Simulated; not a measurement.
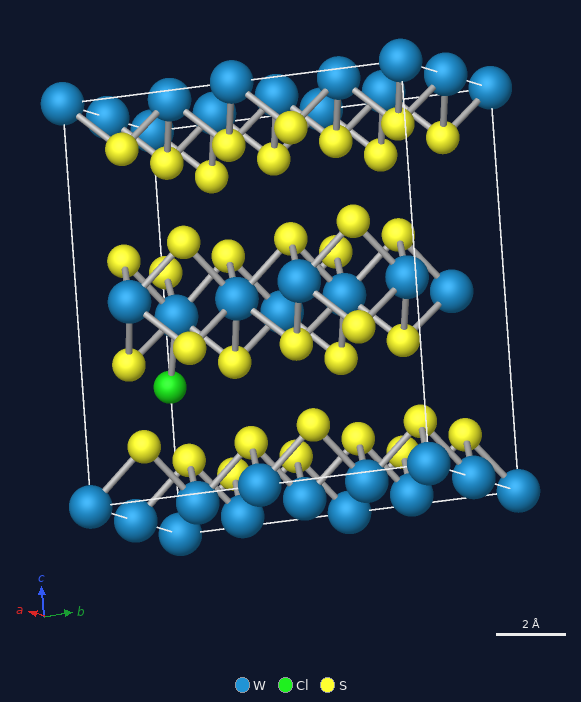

*The input geometry (ball-and-stick view of the cell of the calculation, seen at an oblique angle). An atom can appear more than once, as a periodic image.*

Near neighbours in the periodic cell (some may lie outside the picture): W has 6 S at 2.41 to 2.42 Å; W has 1 Cl at 2.47 to 2.55 Å and 5 S at 2.39 to 2.44 Å; Cl has 3 W at 2.47 to 2.55 Å; S has 3 W at 2.39 to 2.44 Å.

# Run report: W₁₆S₃₁Cl, single-point calculation (part 1 of 2)

System: W₁₆S₃₁Cl (defect cell, 48 atoms in the cell).
Method: DFT PBE, scalar-relativistic, plane waves, PAW, spin-polarised.

The structure derives from an entry of the Crystallography Open Database.

**Log**
```
Warning: checkpoint.read: spin seed differs: saved 8cb6a2754b8d…, current 083a080d8c0e…; the loaded state replaces the seed-built initial guess (but the starting_ns of a DFT+U solve that opens without the state's occupation matrices), so the run may converge into the producing seed's basin, or, where the symmetry group that follows from this deck's starting moments and starting_ns does not hold the saved magnetisation, lose that magnetisation at its first build. Where atoms have moved since the state was saved, this difference can also decide whether moments are moved with them. A self-consistent run of this deck without the state starts from its starting moments and, under a DFT+U term, its starting_ns
scf.n_extra_bands = 18 over 209 filled bands (N_el = 417.0): the run solves 227 bands
Engine: dft, x86_64-unknown-linux-gnu
Pseudopotentials: kind: paw
Pseudopotential: W, paw, valence charge 14, recommended cutoff 420 eV (normal), W.paw
Pseudopotential: Cl, paw, valence charge 7, recommended cutoff 420 eV (normal), Cl.paw
Pseudopotential: S, paw, valence charge 6, recommended cutoff 420 eV (normal), S.paw
Functional definition: PBE
  parameter kappa = 0.804
  parameter beta = 0.06672455060314922
  exchange = pbe_x(kappa = kappa, mu = beta*pi^2/3)
  correlation = pbe_c(beta = beta)
Crystal: 48 atoms, lattice volume = 851.708 Å³
Basis set: ecut = 420 eV, 16669 PW (Γ), exchange–correlation on 90×150×180 points (8 copies of the dense FFT grid, shifted against one another)
Bands: 227, of which v1, the nominal top of the filled ones, is band 209 counted from 1 (208 counted from 0)
Symmetry: 1 space group operations
Space group: P1 (ITA 1), of the structure as read, at distance tolerance 9.5e-5 Å
k-points: 2
Non-local potential: W, projectors of the file, l = 0: 3, l = 1: 2, l = 2: 2, l = 3: 1
Non-local potential: Cl, projectors of the file, l = 0: 2, l = 1: 2, l = 2: 2
Non-local potential: S, projectors of the file, l = 0: 2, l = 1: 2, l = 2: 2
PAW form: soft (Blöchl's): semilocal exchange-correlation on the pseudo side does not see the compensation charge
PAW one-centre angular grid: W, 590 points (default); XC on 64 Gauss nodes
PAW one-centre angular grid: Cl, 110 points (default); XC on 64 Gauss nodes
PAW one-centre angular grid: S, 110 points (default); XC on 64 Gauss nodes
Initial density: read from a saved state, or passed on in memory by an earlier SCF of this step, an earlier step, the calling program or the single point that the run made first
Stability of the state it starts from, as read at its close in the collinear treatment: not read negative (Ritz values of 1 − χ₀K, real part plus size of imaginary part, from 0.96 to 0.99, by its mixing steps under no symmetry); its run was given moments
Initial wavefunctions: pseudopotential atomic-orbital guess
Functional: x = pbe(κ = 0.804, μ = 0.2195149727645171), c = pbe(β = 0.06672455060314922)
iter 1 solved again at ethr=1.03e-7 eV; its pass at ethr=3.10e-3 eV (dr2=4.32e-4 eV) is discarded
SCF iter   1: F=—  HF=-195237.093328 eV  |F-HF|=—  |Δ(HF+E_count)|=         —  Δρ=6.45e-7 (↑6.31e-7 ↓6.45e-7)  dr2=3.20e-8  dr2_m=3.12e-11  M=0.000 μB ∫|m|=0.000 μB  β_m=0.30  ethr=1.03e-7  ⟨swp⟩=4.0  Hψ=6727  notcnv=0
eigensolver tolerance schedule: the retry pair's looser diagonalisation over-reported the residual by 13464.23 of it (diagonalisation noise at 0.82 of the residual, at the tolerance the schedule requests for it); recorded, not acted on — ethr = c·dr2/N_el stays at c = 1.0e-1
preconditioner: auto → Resta (q_TF=auto, 2.422 Å⁻¹)  ε∞=8.6  [insulator: Δε(μ)=0.410 eV  Ē_g=7.828 eV  σ=0.050 eV  W_gap=1.00  n_scr=212 (ndim 8)  ℏωp=21.6 eV  f_vac=0.013  D(μ)=0.00/eV (n_scr^D=0)  ε∞_Penn≈8.6]
spin=Collinear: Resta preconditioning applied to the charge; magnetization (m = ρ↑ − ρ↓) channel mixes plain (no charge-response kernel on spin).
SCF iter   2: F=—  HF=-195237.093109 eV  |F-HF|=—  |Δ(HF+E_count)|=   2.19e-4  Δρ=3.62e-7 (↑3.60e-7 ↓3.62e-7)  dr2=6.77e-9  dr2_m=2.23e-12  M=-0.000 μB ∫|m|=0.000 μB  β_m=0.40  ethr=7.69e-12  ⟨swp⟩=10.5  Hψ=4107  notcnv=0
SCF iter   3: F=-195237.093109 eV  HF=-195237.093109 eV  |F-HF|=3.26e-9  |Δ(HF+E_count)|=   3.78e-9  Δρ=2.33e-7 (↑2.31e-7 ↓2.33e-7)  dr2=2.44e-9  dr2_m=3.62e-13  M=-0.000 μB ∫|m|=0.000 μB  ethr=1.62e-12  ⟨swp⟩=1.0  Hψ=2278  notcnv=0
SCF 1 converged in 3 iterations: F = -195237.093109 eV  dr2 = 2.44e-9
  greatest PAW one-centre occupation: 1.000 electrons in one spin orbital (limit 2), on the W atom at site 15 (counted from 0), in its partial waves of l = 0
NSCF: frozen V_eff on 2 k-points
SCF converged after 3 iterations
Magnetization: -0.0000 μB (208.5000 up, 208.5000 down)
Absolute magnetization: 0.0000 μB (∫|ρ↑−ρ↓|, with the PAW one-centre terms)
Spin contamination: 0.0000 ħ² per cell (⟨S²⟩ above its minimum at these occupations)
Per-site moments (μB) at R_I (Å): [(1.1126950182458586e-8, 0.9925945174506942), (-1.703436154985481e-8, 0.9927828864547502), (-1.131090293001607e-8, 0.9934171610712371), (-8.638216969027068e-8, 0.9855260551743577), (5.926985058750635e-9, 0.9930464246957209), (-9.359312074184022e-8, 0.9858053313624842), (-1.1189644650008688e-8, 0.9936772917079856), (9.094467538458555e-8, 0.9927747101224426), (-3.484824443072831e-9, 0.9928815191832676), (5.791686018250768e-8, 0.9932187798171737), (-1.8336140554562203e-8, 0.9927405531955312), (3.442921092463979e-8, 0.9937188700879657), (1.765102942753938e-8, 0.9931093312809108), (1.0384729603339027e-8, 0.9932871892577227), (-1.32916088930472e-7, 0.9917908002666381), (1.6978802822255778e-7, 0.9925470672364985), (6.759815444169892e-9, 1.0204524031618087), (-1.0642786451760864e-8, 0.9925470672364985), (-6.941952271436332e-9, 0.9935331281002256), (1.2284045504697688e-8, 0.9932596482826175), (-1.0094303944800086e-8, 0.9932187798171737), (7.010081717653231e-9, 0.9940642572373315), (-6.45737088589554e-9, 0.9927747101224426), (6.172443367570796e-10, 0.9934546071491961), (-1.164970836900746e-8, 0.9940640951532419), (7.622416775363144e-9, 0.9928815191832676), (-7.202258213897109e-9, 0.9932742775909256), (6.258860402505418e-9, 0.993259455093777), (-4.274133861254529e-9, 0.9938039097761763), (3.712655247993972e-9, 0.9935108283457413), (5.239859163294016e-9, 0.9925945174506942), (3.880684676690128e-9, 0.9944530982656762), (2.8921097347113995e-8, 0.9855260551743577), (1.237574756674015e-8, 0.9944058639184719), (-3.2305117188018066e-9, 0.9885683545385187), (3.7052131518170937e-9, 0.9930464246957209), (-5.5099733033720555e-9, 0.9879004896935789), (1.4734707410163604e-10, 0.9934171610712371), (-1.1657042072787791e-8, 0.9952384233441018), (-2.767670266024841e-9, 0.9932887033018616), (-1.7139498986291406e-8, 0.9932871892577227), (4.128467491455544e-9, 0.9936779153825352), (-5.4095544343076935e-9, 0.9917908002666381), (-1.7892038208890777e-10, 0.9945150672272274), (-4.6453004307527613e-10, 0.9941976715502312), (-1.894818526584347e-9, 0.9937735170102943), (-6.127201912960624e-10, 0.9931093312809108), (5.218063014572233e-9, 0.9927405531955312)]
Free energy (F): -195237.093109 eV
Harris-Foulkes:  -195237.093109 eV  (|F-HF|=3.26e-9)
Internal energy: -195237.093109 eV  (E = F + TS)
E sigma→0 (E₀):  -195237.093109 eV
Fermi energy:    12.561607 eV
--- Per-component energies (eV) ---
  E_band       = -2975.900740
  E_kinetic    = 10727.927631
  E_local      = -27800.225752  (includes V_loc(G=0)·N_el)
  E_nonlocal   = 918.961855
  E_hartree    = 11006.425729
  E_xc         = -7408.868254
  E_vxc        = -6681.216999  (∫ρ·V_xc dr)
  E_paw        = -156269.640689  (= ΣΔE_a)
  E_vpaw       = -2154.198867  (= ΣTr[D̂ρ^β])
  E_aug_tail   = -0.000894  (compensation charges beyond the density's cutoff)
  E_ewald      = -26411.672735
  E_smearing   = -0.000000  (= −TS)
  E_closure    = -0.000000  (closes the sum)
  Σ components = -195237.093109   (vs F -195237.093109, Δ=0.00e0)
--- Forces (eV/Å), atoms counted from 1 ---
  atom   1  W      0.00386776    -0.00540523     0.00030788
  atom   2  W     -0.00299040     0.00079476     0.00868223
  atom   3  W     -0.00180963     0.00244900     0.00272527
  atom   4  W      0.00463619     0.01916590    -0.03903189
  atom   5  W     -0.00302965    -0.00371042     0.00370973
  atom   6  W     -0.02532619    -0.00536820    -0.03002819
  atom   7  W     -0.00226930     0.00131053     0.00633585
  atom   8  W      0.00008443     0.00875082    -0.00193131
  atom   9  W      0.00214462    -0.00126367     0.00447175
  atom  10  W      0.00235696     0.00028051     0.00835856
  atom  11  W     -0.00209700     0.00052491     0.00458638
  atom  12  W     -0.00368216    -0.00133505    -0.00147465
  atom  13  W      0.00025947     0.00223478     0.00411904
  atom  14  W      0.00457455    -0.00284080     0.00403243
  atom  15  W      0.00871681    -0.00149553     0.01957365
  atom  16  W     -0.01154210    -0.00539775     0.01091014
  atom  17  Cl     0.00113106    -0.00510491     0.03137347
  atom  18  S      0.00142604    -0.00991993    -0.00491760
  atom  19  S      0.00265957    -0.01601986    -0.00698394
  atom  20  S     -0.00035615    -0.00014366    -0.00699591
  atom  21  S      0.00735061     0.00319401    -0.01567165
  atom  22  S     -0.00179495     0.00040037    -0.00435968
  atom  23  S     -0.00776820    -0.00071438    -0.00172714
  atom  24  S      0.00103094    -0.00054115    -0.00450228
  atom  25  S      0.00396498     0.00590477    -0.00195854
  atom  26  S     -0.00030885     0.00033304    -0.00692082
  atom  27  S      0.00911465     0.00807850    -0.01131667
  atom  28  S     -0.00037329    -0.00057915    -0.00280997
  atom  29  S     -0.00917911    -0.00199034    -0.00138800
  atom  30  S      0.00043887    -0.00133794    -0.00582919
  atom  31  S     -0.00176662     0.00156522    -0.00193084
  atom  32  S      0.00147857    -0.00045765    -0.00451884
  atom  33  S     -0.01165093     0.01279562     0.02521866
  atom  34  S     -0.00617153    -0.00879092     0.01041682
  atom  35  S      0.01067527    -0.01487606     0.00609287
  atom  36  S      0.00184915     0.00011366     0.00048514
  atom  37  S      0.00913779     0.00831092     0.00498333
  atom  38  S      0.00717794    -0.00227007    -0.00634464
  atom  39  S     -0.00424088    -0.00322524     0.00130668
  atom  40  S      0.00168328     0.00137349    -0.00131122
  atom  41  S      0.00407912     0.00229623     0.00200561
  atom  42  S     -0.00048600    -0.00273333     0.00034703
  atom  43  S      0.00044732     0.01152658     0.00610151
  atom  44  S     -0.00027136     0.00068642     0.00072836
  atom  45  S      0.00409875     0.00012903    -0.00838289
  atom  46  S     -0.00085051    -0.00023806    -0.00053310
  atom  47  S      0.00108409    -0.00092736     0.00148162
  atom  48  S      0.00250369     0.00446291     0.00249975
  max |Σ_I F_I| component: 1.52e-5 eV/Å
--- Band table (eV) ---
  k-point 0 ↑: bands = ["-63.0138", "-62.9256", "-62.8557", "-62.8461", "-62.8445", "-62.7882", "-62.7812", "-62.7655", "-62.7580", "-62.7513", "-62.7472", "-62.7408", "-62.7387", "-62.7349", "-62.7322", "-62.7222", "-27.4273", "-27.4083", "-27.3278", "-27.2856", "-27.2710", "-27.2478", "-27.2305", "-27.2258", "-27.2149", "-27.1957", "-27.1723", "-27.1640", "-27.1592", "-27.1496", "-27.1471", "-27.1393", "-27.1357", "-27.1270", "-27.1145", "-27.1009", "-27.0964", "-27.0934", "-27.0732", "-27.0677",
      "-27.0547", "-27.0434", "-27.0407", "-27.0394", "-27.0386", "-27.0256", "-27.0210", "-27.0161", "-27.0138", "-26.9925", "-26.9914", "-26.9886", "-26.9834", "-26.9728", "-26.9727", "-26.9705", "-26.9656", "-26.9644", "-26.9459", "-26.9076", "-26.8980", "-26.8872", "-26.8587", "-26.8218", "-5.6893", "-3.7760", "-3.5585", "-2.9248", "-2.8016", "-2.6848", "-2.5990", "-2.2819", "-1.9429", "-1.8981", "-1.8209", "-1.6907", "-1.6465", "-1.6095", "-1.6082", "-1.5931",
      "-1.5740", "-1.5401", "-1.5290", "-1.5188", "-1.5174", "-1.4845", "-1.4350", "-1.3972", "-1.3603", "-1.3370", "-1.2959", "-1.2740", "-1.2696", "-1.2514", "-1.2284", "-1.2204", "4.0229", "4.3107", "4.3249", "4.4044", "4.5528", "4.5646", "4.5824", "4.9221", "5.0613", "5.0857", "5.1641", "5.2354", "5.3494", "5.3781", "5.4771", "5.5421", "5.5817", "5.7068", "5.7505", "5.8057", "5.8087", "5.8356", "5.8638", "5.8923",
      "5.9073", "5.9173", "6.0671", "6.3930", "6.4964", "6.5733", "6.5927", "6.6325", "6.6567", "6.6608", "6.6619", "6.7157", "6.7518", "6.7591", "6.8043", "6.8111", "6.8838", "6.9214", "7.1611", "7.3162", "7.3861", "7.4217", "7.5211", "7.5352", "7.6216", "7.6360", "7.6842", "7.7065", "7.7454", "7.7458", "7.7503", "7.7535", "7.7701", "7.8132", "7.8228", "8.1765", "8.2315", "8.2591", "8.3302", "8.3400",
      "8.3411", "8.3911", "8.4925", "8.4944", "8.6085", "8.8444", "8.9108", "8.9153", "8.9297", "8.9654", "9.0244", "9.0865", "9.0949", "9.1287", "9.1663", "9.1712", "9.1807", "9.2011", "9.2050", "9.3996", "9.4236", "9.5863", "9.5901", "9.6287", "9.7211", "9.7595", "9.7876", "9.8185", "9.9289", "9.9298", "9.9589", "9.9739", "10.0729", "10.1098", "10.1400", "10.1662", "10.1953", "10.2017", "10.2289", "10.2451",
      "10.2753", "10.2826", "10.4169", "10.4340", "10.5325", "10.5613", "10.5659", "11.7170", "12.8509", "12.9248", "13.0174", "13.2295", "13.3522", "13.5302", "13.6178", "13.7011", "13.7149", "13.7280", "13.7461", "13.8776", "13.9144", "13.9689", "13.9728", "13.9890", "14.0165", "14.0405", "14.0739"]
```

Cost: the run behind this (48 atoms in its input, 3 SCF iterations) took 2 min on 4 threads of Intel Xeon Platinum 8488C (Sapphire Rapids), with a peak memory of 5.2 GiB. The command was `dft run input.yaml --threads 4 --pin off --max-ram 10240MiB --backend cpu --events-out ev --progress --plain --runs-dir out`. The host was shared, so the time is rough. The program was a development build.
